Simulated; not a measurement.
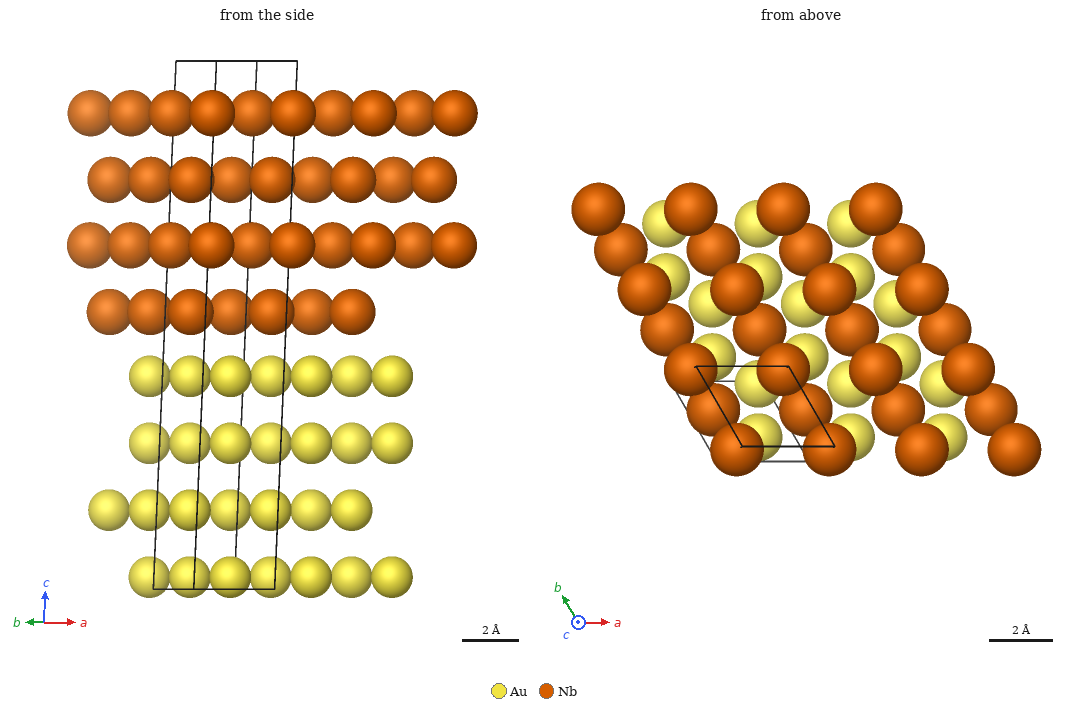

A spheres-only picture of a periodic stack of two materials, seen from the side and from above; the box is the simulation cell in a reduced setting, and 3×3 cells are drawn in the plane (a layer on the cell's face shows at both ends).

### Identify both sides of the interface and their planes.

Au (1 1 1) (Fm-3m, 4 atoms) and Nb (1 1 1) (Fm-3m, 4 atoms).

### Give the in-plane cell and the period of the stack.

The in-plane vectors are 2.94 and 2.94 Å long, those of Au, to which Nb is strained; the stack repeats after 19.2 Å.

The atoms and the stacking vector were relaxed with the program, DFT PBE, scalar-relativistic, plane waves, PAW, the in-plane cell held. The two parents, named as they started, are listed structures, not always the stable forms, and thin layers can change their stacking on relaxation.

Time and hardware: the PBE cell relaxation behind this (8 atoms in its input) took 4.7 min (wall time) on one thread of Arm Neoverse V2, with a peak memory of 0.88 GiB. The host was shared, so the time is rough. The program was a development build.
